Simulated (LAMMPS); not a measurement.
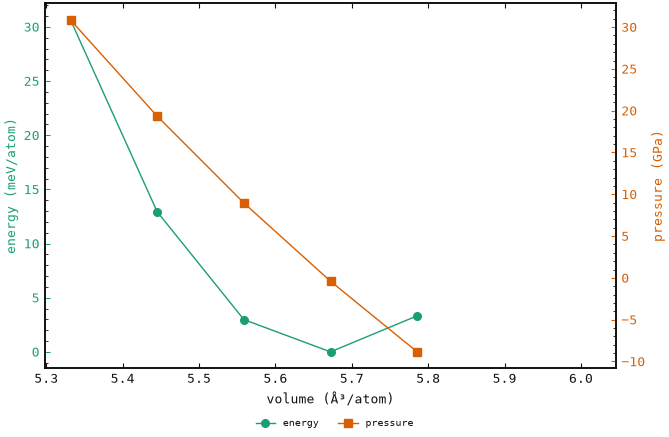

The figure shows the energy and pressure against volume for C, space group P6_3/mmc (No. 194).

Starting cell:
```
CELL_PARAMETERS angstrom
2.52210 0.00000 0.00000
-1.26105 2.18420 0.00000
0.00000 0.00000 4.11860
ATOMIC_POSITIONS crystal
C 0.66667 0.33333 0.93750
C 0.33333 0.66667 0.43750
C 0.66667 0.33333 0.56250
C 0.33333 0.66667 0.06250
```

Method: interatomic potential or force field; energies at scaled volumes of the given cell, shape and fractions fixed unless a setting frees them, counted from the fit's minimum, third-order Birch-Murnaghan fit (LAMMPS 22 Jul 2025 update 4).

```
   setting                    value
    method                  Tersoff
potentials  SiC_Erhart Albe.tersoff
```

The points at volume 5.8990 Å³/atom and 6.0124 Å³/atom are left out of the plot. What values does the calculation give there?

| volume (Å³/atom) | energy (meV/atom) | pressure (GPa) |
| --- | --- | --- |
| 5.8990 | 12.34 | −16.47 |
| 6.0124 | 26.47 | −23.33 |

Caveats: shape and atomic fractions are frozen while scaling, which makes layered, chain and framework solids too stiff.

Timing: the LAMMPS run behind this took 0.08 s (wall time) on one thread of Arm Neoverse V2. The command was `lmp -in in.lammps -log none -nocite`. The host was shared with other jobs.
